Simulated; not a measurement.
# ¹³⁷Ba MAS NMR of BaTiO₃ at two fields

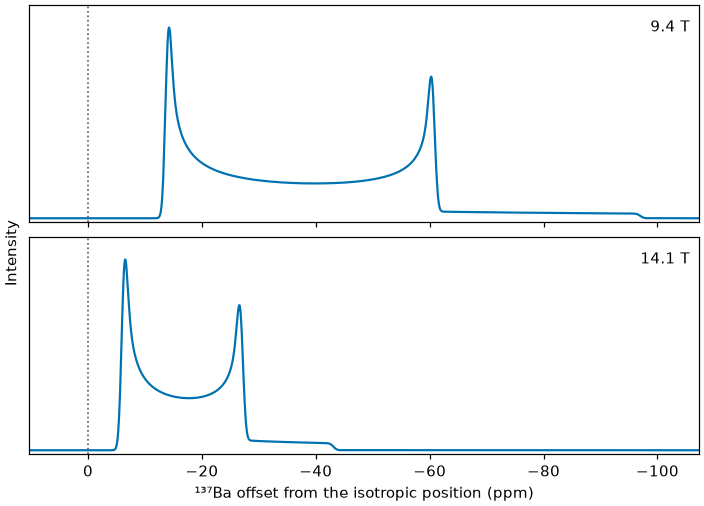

BaTiO₃, trigonal, space group R3m (No. 160). The field gradients at the nuclei come from a PBEsol calculation by the program. ¹³⁷Ba has spin 3/2. Drawn is its central transition under fast spinning, to second order in the quadrupolar coupling, with 1.1 ppm of broadening; dotted lines mark the isotropic shift.

| site | neighbours | atoms in the computed cell | C_Q (MHz) | η |
| --- | --- | --- | --- | --- |
| Ba | 12 O at 2.77 to 2.91 Å | 1 | 1.76 | 0.00 |

The steps and horns of the line aren't separate sites; they belong to crystallites turned differently against the field. The second-order effect pulls the line to the right of its isotropic position, the centre of gravity of Ba by 38.8 ppm at 9.4 T and by 17.2 ppm at 14.1 T. In ppm it falls with the square of the field, so the width shrinks by the same factor, 2.2. This is the form below about 190 K; at room temperature BaTiO₃ is tetragonal (P4mm).

Measured cost: 5.3 s on 4 threads of Arm Neoverse V1, shared host (SCF and fields at the nuclei, PBEsol, BaTiO3, 5 atoms, k-mesh 7×7×7, cutoff 420 eV).
